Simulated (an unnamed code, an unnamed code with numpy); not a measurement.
## Th2TeN2: pressure against V/V0, fitted and tested on a withheld row

System: Th2TeN2, 2 Th, 1 Te and 2 N in the cell, space group I4/mmm. Cell as run: a = 7.122, b = 7.122, c = 7.122 Å, angles 146.6, 146.6, 48.0°, 5 atoms. From the study “Th2TeN2: band edges against volume”.

Method: DFT PBEsol, scalar-relativistic, plane waves, PAW (unnamed code). Settings shared by all rows: cutoff 420 eV, 10×10×10 k-mesh, Gaussian occupations. A parabola through the 4 points from -3.7 to 2.3 GPa with the conduction minimum at Γ gives a gap of 1.51 eV and a slope of -26 meV/GPa at zero pressure. Semilocal functionals usually give gaps that are too small, and light masses that are too light along with them. Spin–orbit coupling is left out, which can shift and split bands of the heavier elements.

Results; the value marked ? is withheld:

```csv
V/V0,pressure (GPa)
0.95,2.33
0.975,0.06
1,?
1.025,-3.67
1.05,-5.19
```

What pressure should the row at V/V0 = 1 hold? Fit a suitable law to the other rows.

**Law.** The bulk modulus is B = −dP/d ln V, and it changes with volume, so the pressure is fitted as a parabola in u = ln(V/1). In symbols, P = c0 + c1 u + c2 u², with pressure in GPa.

**Fit.** Least squares on 4 rows gives c0 = -1.9299, c1 = -74.6815 and c2 = 162.267.

```csv
V/V0,u,computed,fit,computed − fit
0.95,-0.051293,2.33,2.328,0.002
0.975,-0.025318,0.06,0.065,-0.005
1.025,0.024693,-3.67,-3.675,0.005
1.05,0.04879,-5.19,-5.187,-0.003
```

At V = 1, where u = 0, the slope gives B = −dP/d ln V = 74.7 GPa. The fit crosses zero pressure at u = -0.0245, V = 0.9758.

**Prediction.** At V/V0 = 1, u = 0, so the law predicts -1.930 GPa. The computed value is -2.11 GPa, 0.180 below the prediction (9.3 % of it). The row lies between fitted rows, so this is an interpolation.

So the prediction fails: the law follows the fitted rows but not this one.

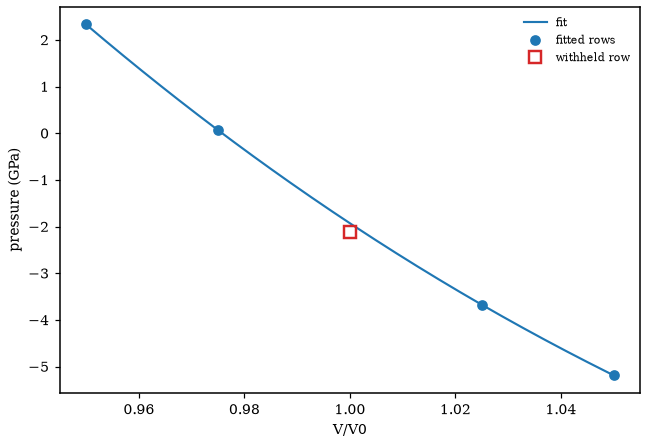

The rows, the fitted law and the withheld row.

Wall times in the study that this comes from, which may hold more runs than are used here (unnamed code, PBEsol, Th2TeN2, 5 atoms, cutoff 420 eV), all on 4 threads of Arm Neoverse V2, shared host:

| run | k-mesh | dense mesh | runs | wall time |
| --- | --- | --- | --- | --- |
| SCF | 6×6×6 | – | 1 | 2.1 s |
| relaxation of atoms | 10×10×10 | – | 1 | 35 s |
| SCF, dense-mesh levels and bands, from a saved state | 10×10×10 | 12×12×12 | 5 | 13 to 15 s each |
| SCF and states at listed k-points, from a saved state | 10×10×10 | – | 15 | 6 to 18 s each |
| cell relaxation | 10×10×10 | – | 4 | 35 to 71 s each |

Each time is that of one step. Some steps read the files of earlier runs, which need not all be listed here.

[Launcher and loader lines and one remark on files are left out of these logs.]

[Logs are printed without paths, hosts, clocks, repeated set-up lines and the standing remarks that a program may print on its own settings, such as how far it seeks lower states.]

[Hosts, paths, dates, database ids (printed as entryN), source tags and the programs' standing remarks are cut or masked in the printed files.]
